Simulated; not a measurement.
# Phonon dispersion of ZnAu

ZnAu (space group Pm3̄m, No. 221), with a = 3.186 Å. Frequencies computed with PBE by linear response on a 4 × 4 × 4 mesh of wavevectors, at the computed lattice constants. Acoustic and optical branches have colours of their own. The density of states is smoothed a little.

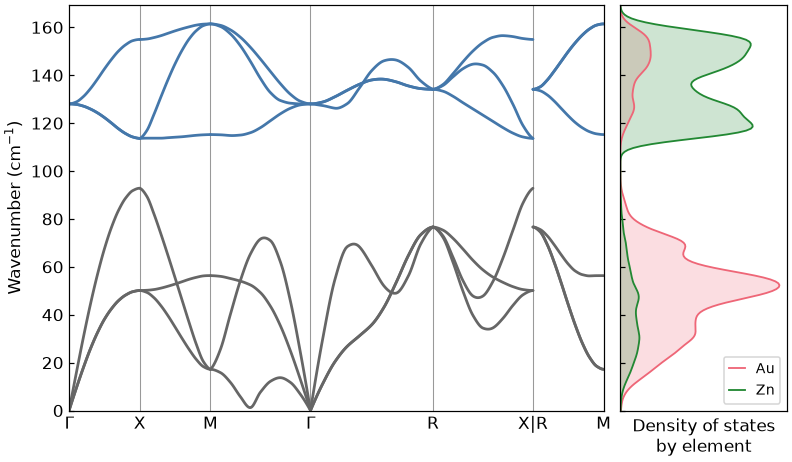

Between 92.8 and 114 cm⁻¹ there are no modes; this gap parts the acoustic from the optical branches. Au has most of the kinetic energy under the gap (about 85 %), Zn over it (about 85 %). The slopes of the acoustic branches next to Γ give speeds of sound towards X of 1.7 km/s for the two transverse waves and 2.9 km/s for the longitudinal one.

| point | frequencies (cm⁻¹) |
| --- | --- |
| Γ | 0.0 (3×), 128 (3×) |
| X | 50.1 (2×), 92.8, 114 (2×), 155 |
| M | 17.2 (2×), 56.3, 115, 161 (2×) |
| R | 76.6 (3×), 134 (3×) |

Run time: 10 min on 4 threads of Arm Neoverse V1, shared host (DFPT phonons, PBE, ZnAu, 2 atoms, k-mesh 16×16×16, cutoff 420 eV, q-mesh 4×4×4).
